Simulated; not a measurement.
W₁₆CO: geometry relaxation (part 1 of 3)

System: W₁₆CO (slab, 18 atoms in the cell).
Method: DFT PBE, scalar-relativistic, plane waves, PAW, PAW set soft_1, no spin polarisation.

The structure derives from an entry of the Crystallography Open Database. The input holds or restrains some coordinates. Forces given for the steps count only the free coordinates.

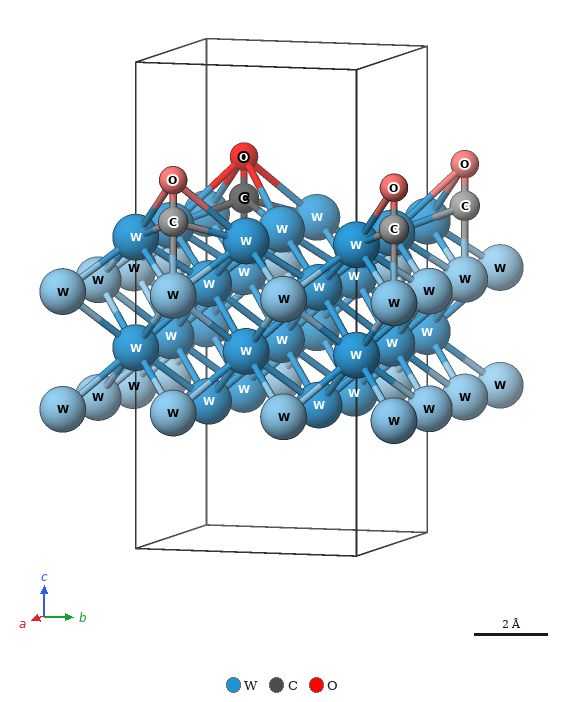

**Figure 1.** The structure as given in the input (ball-and-stick view of the cell of the calculation, with the vacuum cut short, seen slightly off an axis; neighbours outside the cell are drawn fainter). An atom can appear more than once, as a periodic image.

Input file:
```yaml
crystal:
  lattice:
    - [6.3673983408, 0.0, 0.0]
    - [0.0, 6.3673983408, 0.0]
    - [0.0, 0.0, 21.2925775155]
  atoms:
    - { symbol: W, position: [0.25, 0.25, 0.1878588911] }
    - { symbol: W, position: [0.25, 0.75, 0.1878588911] }
    - { symbol: W, position: [0.75, 0.25, 0.1878588911] }
    - { symbol: W, position: [0.75, 0.75, 0.1878588911] }
    - { symbol: W, position: [0.0, 0.0, 0.2626196656] }
    - { symbol: W, position: [0.0, 0.5, 0.2626196656] }
    - { symbol: W, position: [0.5, 0.0, 0.2626196656] }
    - { symbol: W, position: [0.5, 0.5, 0.2626196656] }
    - { symbol: W, position: [0.25, 0.25, 0.3405047441] }
    - { symbol: W, position: [0.25, 0.75, 0.3405047441] }
    - { symbol: W, position: [0.75, 0.25, 0.3405047441] }
    - { symbol: W, position: [0.75, 0.75, 0.3405047441] }
    - { symbol: W, position: [0.0, 0.0, 0.405896257] }
    - { symbol: W, position: [0.0, 0.5, 0.405896257] }
    - { symbol: W, position: [0.5, 0.0, 0.405896257] }
    - { symbol: W, position: [0.5, 0.5, 0.405896257] }
    - { symbol: C, position: [0.25, 0.25, 0.4358930112] }
    - { symbol: O, position: [0.25, 0.25, 0.4899024423] }
basis:
  ecutwfc: 420
kpoints:
  mp_grid: { grid: [4, 4, 1] }
hamiltonian:
  xc: pbe
  pseudopotentials: { kind: paw, paw: { folder: soft_1 } }
scf:
  occupations: { method: gaussian, width: 0.1 }
output:
  forces: true
  eigenvalues: true
relax:
  adjacent_minimum: "off"
  f_tol: 0.025
  max_steps: 16
  constraints:
    - { sites: [0, 1, 2, 3, 4, 5, 6, 7, 8, 9, 10, 11, 12, 13, 14, 15] }
    - { sites: [16, 17], fix: xy }
efield:
  axis: 3
  dipole_correction: true
  ramp_width: 0.04
```

Launched with:
```bash
dft run input.yaml --threads 8 --pin off --max-ram 22528MiB --backend cpu --events-out ev --progress --plain --runs-dir out
```

Log:
```
Engine: dft, aarch64-unknown-linux-gnu
Pseudopotentials: kind: paw
Pseudopotential: W, paw, valence charge 14, recommended cutoff 420 eV (normal), [file]
Pseudopotential: C, paw, valence charge 4, recommended cutoff 420 eV (normal), [file]
Pseudopotential: O, paw, valence charge 6, recommended cutoff 420 eV (normal), [file]
Functional definition: PBE
  parameter kappa = 0.804
  parameter beta = 0.06672455060314922
  exchange = pbe_x(kappa = kappa, mu = beta*pi^2/3)
  correlation = pbe_c(beta = beta)
Crystal: 18 atoms, lattice volume = 863.281 Å³
Basis set: ecut = 420 eV, 16867 PW (Γ), exchange–correlation on 90×90×288 points (8 copies of the dense FFT grid, shifted against one another)
Bands: 141, of which v1, the nominal top of the filled ones, is band 117 counted from 1 (116 counted from 0)
Symmetry: 8 space group operations
Space group: P4mm (ITA 99), of the structure as read, at distance tolerance 9.5e-5 Å
k-points: 6 of 16
Non-local potential: W, projectors of the file, l = 0: 3, l = 1: 2, l = 2: 2, l = 3: 1
Non-local potential: C, projectors of the file, l = 0: 2, l = 1: 2, l = 2: 1
Non-local potential: O, projectors of the file, l = 0: 2, l = 1: 2, l = 2: 1
PAW form: soft (Blöchl's): semilocal exchange-correlation on the pseudo side does not see the compensation charge
PAW one-centre angular grid: W, 590 points (default); XC on 64 Gauss nodes
PAW one-centre angular grid: C, 110 points (default); XC on 64 Gauss nodes
PAW one-centre angular grid: O, 110 points (default); XC on 64 Gauss nodes
Initial density: superposition of atomic densities (neutral atoms: chi_scale 0, normalization atom)
Initial wavefunctions: pseudopotential atomic-orbital guess
Functional: x = pbe(κ = 0.804, μ = 0.2195149727645171), c = pbe(β = 0.06672455060314922)
SCF iter   1: F=—  HF=-166985.526262 eV  |F-HF|=—  |Δ(HF+E_count)|=         —  Δρ=5.12e-2  dr2=1.19e2  ethr=3.10e-3  p=-0.000 e·Å  D=-1.97e-7 V/Å  ΔV_dip=0.00 eV  dr2_dipole=1.23e1  V_vac-E_F(+/−)=6.81/6.81 eV  ⟨swp⟩=8.2  Hψ=4063  notcnv=0
efield: sawtooth ramp at fractional position 0.8189 (placed from the atoms, in the widest stretch of the axis that holds none; the zero of the levels goes with the place), width 0.0400; the density the first Hamiltonian is built on has a dipole p = -0.000 e·Å; the dipole correction subtracts the counter field D = -1.97e-7 V/Å, which shifts the + side's vacuum level by +0.00 eV against the − side's; the planar-averaged density in the ramp window peaks in size at 3.8e-7 e/Å³
preconditioner: auto → LDOS  [metal: Δε(μ)=0.007 eV  Ē_g=5.297 eV  σ=0.100 eV  W_gap=0.04  n_scr=138 (ndim 8)  ℏωp=12.9 eV  f_vac=0.580  D(μ)=16.16/eV (n_scr^D=92)  β→1.0]
SCF iter   2: F=—  HF=-166978.821961 eV  |F-HF|=—  |Δ(HF+E_count)|=    6.70e0  Δρ=3.74e-2  dr2=9.03e1  ethr=3.10e-3  p=-0.055 e·Å  D=-1.16e-2 V/Å  ΔV_dip=0.25 eV  dr2_dipole=4.00e-1  V_vac-E_F(+/−)=3.07/2.82 eV  ⟨swp⟩=5.2  Hψ=2106  notcnv=0  defer=96
SCF iter   3: F=—  HF=-166971.897814 eV  |F-HF|=—  |Δ(HF+E_count)|=    6.92e0  Δρ=8.70e-3  dr2=3.87e0  ethr=3.10e-3  p=-0.038 e·Å  D=-8.07e-3 V/Å  ΔV_dip=0.17 eV  dr2_dipole=2.90e-1  V_vac-E_F(+/−)=4.93/4.76 eV  ⟨swp⟩=4.2  Hψ=1851  notcnv=0  defer=79
SCF iter   4: F=—  HF=-166971.538002 eV  |F-HF|=—  |Δ(HF+E_count)|=   3.60e-1  Δρ=2.66e-3  dr2=1.72e-1  ethr=1.66e-3  p=-0.060 e·Å  D=-1.26e-2 V/Å  ΔV_dip=0.27 eV  dr2_dipole=4.81e-5  V_vac-E_F(+/−)=4.53/4.27 eV  ⟨swp⟩=2.7  Hψ=1289  notcnv=0  defer=90
SCF iter   5: F=—  HF=-166971.520341 eV  |F-HF|=—  |Δ(HF+E_count)|=   1.77e-2  Δρ=1.30e-3  dr2=4.22e-2  ethr=7.33e-5  p=-0.059 e·Å  D=-1.24e-2 V/Å  ΔV_dip=0.26 eV  dr2_dipole=5.13e-4  V_vac-E_F(+/−)=4.44/4.17 eV  ⟨swp⟩=3.5  Hψ=1666  notcnv=0  defer=90
SCF iter   6: F=—  HF=-166971.518625 eV  |F-HF|=—  |Δ(HF+E_count)|=   1.72e-3  Δρ=4.16e-4  dr2=3.27e-3  ethr=1.80e-5  p=-0.056 e·Å  D=-1.17e-2 V/Å  ΔV_dip=0.25 eV  dr2_dipole=1.62e-4  V_vac-E_F(+/−)=4.41/4.17 eV  ⟨swp⟩=2.0  Hψ=1038  notcnv=0  defer=90
SCF iter   7: F=—  HF=-166971.519339 eV  |F-HF|=—  |Δ(HF+E_count)|=   7.15e-4  Δρ=1.32e-4  dr2=3.20e-4  ethr=1.40e-6  p=-0.055 e·Å  D=-1.15e-2 V/Å  ΔV_dip=0.25 eV  dr2_dipole=2.35e-5  V_vac-E_F(+/−)=4.40/4.15 eV  ⟨swp⟩=2.2  Hψ=1166  notcnv=0  defer=90
SCF iter   8: F=—  HF=-166971.519443 eV  |F-HF|=—  |Δ(HF+E_count)|=   1.04e-4  Δρ=5.48e-5  dr2=4.67e-5  ethr=1.37e-7  p=-0.055 e·Å  D=-1.15e-2 V/Å  ΔV_dip=0.24 eV  dr2_dipole=3.61e-9  V_vac-E_F(+/−)=4.39/4.15 eV  ⟨swp⟩=2.3  Hψ=1058  notcnv=0  defer=90
SCF iter   9: F=-166971.519474 eV  HF=-166971.519471 eV  |F-HF|=3.03e-6  |Δ(HF+E_count)|=   2.80e-5  Δρ=1.71e-5  dr2=5.70e-6  ethr=6.68e-9  p=-0.054 e·Å  D=-1.14e-2 V/Å  ΔV_dip=0.24 eV  dr2_dipole=5.62e-8  V_vac-E_F(+/−)=4.39/4.15 eV  ⟨swp⟩=17.3  Hψ=4694  notcnv=0
SCF 1 converged in 9 iterations: F = -166971.519474 eV  dr2 = 5.70e-6
  greatest PAW one-centre occupation: 0.999 electrons in one spin orbital (limit 2), on the W atom at site 11 (counted from 0), in its partial waves of l = 0
relax step   1: F+E_penalty+E_count = -166971.51947439 eV  Δ(F+E_penalty+E_count) = +0.000e0 eV  max|allowed force component| = 9.519e0 eV/Å  Δτ_max = 0.0000 Å  (9 SCF iters, dr2 threshold 1.56e-5 eV, accepted)
Initial density: handed on by an earlier stage of this run
Initial wavefunctions: those handed on with the density
iter 1 solved again at ethr=1.76e-4 eV; its pass at ethr=3.10e-3 eV (dr2=4.12e-1 eV) is discarded
SCF iter   1: F=—  HF=-166972.196064 eV  |F-HF|=—  |Δ(HF+E_count)|=         —  Δρ=7.47e-3  dr2=4.15e-1  ethr=1.76e-4  p=-0.054 e·Å  D=-1.14e-2 V/Å  ΔV_dip=0.24 eV  dr2_dipole=7.84e-2  V_vac-E_F(+/−)=4.40/4.15 eV  ⟨swp⟩=2.0  Hψ=2975  notcnv=0  defer=50
efield: sawtooth ramp at fractional position 0.8189 (handed on by an earlier solve), width 0.0400; the density the first Hamiltonian is built on has a dipole p = -0.054 e·Å; the dipole correction subtracts the counter field D = -1.14e-2 V/Å, which shifts the + side's vacuum level by +0.24 eV against the − side's; the planar-averaged density in the ramp window peaks in size at 2.1e-6 e/Å³
preconditioner: auto → LDOS  [metal: Δε(μ)=0.048 eV  Ē_g=4.502 eV  σ=0.100 eV  W_gap=0.26  n_scr=138 (ndim 8)  ℏωp=12.9 eV  f_vac=0.586  D(μ)=16.15/eV (n_scr^D=92)  β→1.0]
SCF iter   2: F=—  HF=-166972.140147 eV  |F-HF|=—  |Δ(HF+E_count)|=   5.59e-2  Δρ=3.13e-3  dr2=1.64e-1  ethr=1.76e-4  p=-0.136 e·Å  D=-2.84e-2 V/Å  ΔV_dip=0.61 eV  dr2_dipole=2.12e-2  V_vac-E_F(+/−)=4.75/4.15 eV  ⟨swp⟩=3.0  Hψ=1455  notcnv=0  defer=50
SCF iter   3: F=—  HF=-166972.111833 eV  |F-HF|=—  |Δ(HF+E_count)|=   2.83e-2  Δρ=8.52e-4  dr2=1.37e-2  ethr=7.02e-5  p=-0.116 e·Å  D=-2.42e-2 V/Å  ΔV_dip=0.52 eV  dr2_dipole=1.92e-4  V_vac-E_F(+/−)=4.66/4.15 eV  ⟨swp⟩=3.0  Hψ=1295  notcnv=0  defer=54
SCF iter   4: F=—  HF=-166972.110512 eV  |F-HF|=—  |Δ(HF+E_count)|=   1.32e-3  Δρ=2.95e-4  dr2=2.57e-3  ethr=5.87e-6  p=-0.116 e·Å  D=-2.43e-2 V/Å  ΔV_dip=0.52 eV  dr2_dipole=1.77e-4  V_vac-E_F(+/−)=4.66/4.14 eV  ⟨swp⟩=3.0  Hψ=1244  notcnv=0  defer=54
SCF iter   5: F=—  HF=-166972.110330 eV  |F-HF|=—  |Δ(HF+E_count)|=   1.82e-4  Δρ=7.27e-5  dr2=7.78e-5  ethr=1.10e-6  p=-0.115 e·Å  D=-2.42e-2 V/Å  ΔV_dip=0.52 eV  dr2_dipole=2.99e-6  V_vac-E_F(+/−)=4.66/4.14 eV  ⟨swp⟩=2.5  Hψ=1100  notcnv=0  defer=54
SCF iter   6: F=-166972.110321 eV  HF=-166972.110336 eV  |F-HF|=1.53e-5  |Δ(HF+E_count)|=   6.69e-6  Δρ=2.82e-5  dr2=2.47e-5  ethr=3.32e-8  p=-0.115 e·Å  D=-2.42e-2 V/Å  ΔV_dip=0.51 eV  dr2_dipole=4.41e-7  V_vac-E_F(+/−)=4.66/4.14 eV  ⟨swp⟩=13.8  Hψ=3941  notcnv=0
SCF 2 converged in 6 iterations: F = -166972.110321 eV  dr2 = 2.47e-5
relax step   2: F+E_penalty+E_count = -166972.11032095 eV  Δ(F+E_penalty+E_count) = -5.908e-1 eV  max|allowed force component| = 1.985e0 eV/Å  Δτ_max = 0.1885 Å  (6 SCF iters, dr2 threshold 1.00e-4 eV, accepted)
SCF iter   1: F=—  HF=-166972.150332 eV  |F-HF|=—  |Δ(HF+E_count)|=         —  Δρ=2.12e-3  dr2=2.20e-2  ethr=1.40e-4  p=-0.115 e·Å  D=-2.42e-2 V/Å  ΔV_dip=0.51 eV  dr2_dipole=3.14e-3  V_vac-E_F(+/−)=4.66/4.15 eV  ⟨swp⟩=3.0  Hψ=1624  notcnv=0  defer=51
efield: sawtooth ramp at fractional position 0.8189 (handed on by an earlier solve), width 0.0400; the density the first Hamiltonian is built on has a dipole p = -0.115 e·Å; the dipole correction subtracts the counter field D = -2.42e-2 V/Å, which shifts the + side's vacuum level by +0.51 eV against the − side's; the planar-averaged density in the ramp window peaks in size at 2.3e-6 e/Å³
preconditioner: auto → LDOS  [metal: Δε(μ)=0.053 eV  Ē_g=4.482 eV  σ=0.100 eV  W_gap=0.29  n_scr=138 (ndim 8)  ℏωp=12.9 eV  f_vac=0.586  D(μ)=15.55/eV (n_scr^D=84)  β→1.0]
SCF iter   2: F=—  HF=-166972.146469 eV  |F-HF|=—  |Δ(HF+E_count)|=   3.86e-3  Δρ=7.10e-4  dr2=8.17e-3  ethr=9.41e-6  p=-0.143 e·Å  D=-2.99e-2 V/Å  ΔV_dip=0.64 eV  dr2_dipole=1.10e-3  V_vac-E_F(+/−)=4.78/4.14 eV  ⟨swp⟩=3.0  Hψ=1366  notcnv=0  defer=52
SCF iter   3: F=—  HF=-166972.144847 eV  |F-HF|=—  |Δ(HF+E_count)|=   1.62e-3  Δρ=1.82e-4  dr2=6.01e-4  ethr=3.49e-6  p=-0.134 e·Å  D=-2.81e-2 V/Å  ΔV_dip=0.60 eV  dr2_dipole=1.44e-5  V_vac-E_F(+/−)=4.74/4.14 eV  ⟨swp⟩=3.0  Hψ=1107  notcnv=0  defer=52
SCF iter   4: F=—  HF=-166972.144803 eV  |F-HF|=—  |Δ(HF+E_count)|=   4.43e-5  Δρ=6.82e-5  dr2=1.51e-4  ethr=2.57e-7  p=-0.135 e·Å  D=-2.82e-2 V/Å  ΔV_dip=0.60 eV  dr2_dipole=1.28e-5  V_vac-E_F(+/−)=4.74/4.14 eV  ⟨swp⟩=3.0  Hψ=1383  notcnv=0  defer=52
SCF iter   5: F=-166972.144790 eV  HF=-166972.144798 eV  |F-HF|=8.42e-6  |Δ(HF+E_count)|=   4.94e-6  Δρ=2.30e-5  dr2=1.13e-5  ethr=4.27e-8  p=-0.135 e·Å  D=-2.82e-2 V/Å  ΔV_dip=0.60 eV  dr2_dipole=5.32e-7  V_vac-E_F(+/−)=4.74/4.14 eV  ⟨swp⟩=11.0  Hψ=3971  notcnv=0
SCF 3 converged in 5 iterations: F = -166972.144790 eV  dr2 = 1.13e-5
relax step   3: F+E_penalty+E_count = -166972.14478953 eV  Δ(F+E_penalty+E_count) = -3.447e-2 eV  max|allowed force component| = 4.321e-1 eV/Å  Δτ_max = 0.0533 Å  (5 SCF iters, dr2 threshold 1.00e-4 eV, accepted)
SCF iter   1: F=—  HF=-166972.146676 eV  |F-HF|=—  |Δ(HF+E_count)|=         —  Δρ=3.09e-4  dr2=7.96e-4  ethr=8.86e-7  p=-0.135 e·Å  D=-2.82e-2 V/Å  ΔV_dip=0.60 eV  dr2_dipole=1.66e-4  V_vac-E_F(+/−)=4.74/4.14 eV  ⟨swp⟩=3.3  Hψ=1441  notcnv=0
efield: sawtooth ramp at fractional position 0.8189 (handed on by an earlier solve), width 0.0400; the density the first Hamiltonian is built on has a dipole p = -0.135 e·Å; the dipole correction subtracts the counter field D = -2.82e-2 V/Å, which shifts the + side's vacuum level by +0.60 eV against the − side's; the planar-averaged density in the ramp window peaks in size at 2.3e-6 e/Å³
preconditioner: auto → LDOS  [metal: Δε(μ)=0.054 eV  Ē_g=4.479 eV  σ=0.100 eV  W_gap=0.30  n_scr=138 (ndim 8)  ℏωp=12.9 eV  f_vac=0.586  D(μ)=15.41/eV (n_scr^D=84)  β→1.0]
SCF iter   2: F=—  HF=-166972.146504 eV  |F-HF|=—  |Δ(HF+E_count)|=   1.73e-4  Δρ=1.26e-4  dr2=2.72e-4  ethr=3.40e-7  p=-0.140 e·Å  D=-2.94e-2 V/Å  ΔV_dip=0.63 eV  dr2_dipole=7.24e-5  V_vac-E_F(+/−)=4.77/4.14 eV  ⟨swp⟩=3.0  Hψ=1387  notcnv=0
SCF iter   3: F=—  HF=-166972.146463 eV  |F-HF|=—  |Δ(HF+E_count)|=   4.09e-5  Δρ=2.26e-5  dr2=1.56e-5  ethr=1.16e-7  p=-0.138 e·Å  D=-2.90e-2 V/Å  ΔV_dip=0.62 eV  dr2_dipole=1.25e-7  V_vac-E_F(+/−)=4.76/4.14 eV  ⟨swp⟩=3.0  Hψ=1137  notcnv=0
SCF iter   4: F=-166972.146459 eV  HF=-166972.146463 eV  |F-HF|=3.48e-6  |Δ(HF+E_count)|=   1.11e-7  Δρ=1.09e-5  dr2=4.53e-6  ethr=4.99e-9  p=-0.138 e·Å  D=-2.90e-2 V/Å  ΔV_dip=0.62 eV  dr2_dipole=3.19e-7  V_vac-E_F(+/−)=4.76/4.14 eV  ⟨swp⟩=10.2  Hψ=3698  notcnv=0
SCF 4 converged in 4 iterations: F = -166972.146459 eV  dr2 = 4.53e-6
relax step   4: F+E_penalty+E_count = -166972.14645916 eV  Δ(F+E_penalty+E_count) = -1.670e-3 eV  max|allowed force component| = 1.119e-1 eV/Å  Δτ_max = 0.0059 Å  (4 SCF iters, dr2 threshold 1.17e-5 eV, accepted)
```

Timing: the PBE relaxation behind this (18 atoms in its input) took 1.7 min (wall time) on 8 threads of Arm Neoverse N1, with a peak memory of 2.7 GiB. The host was shared with other jobs. The program was a development build.
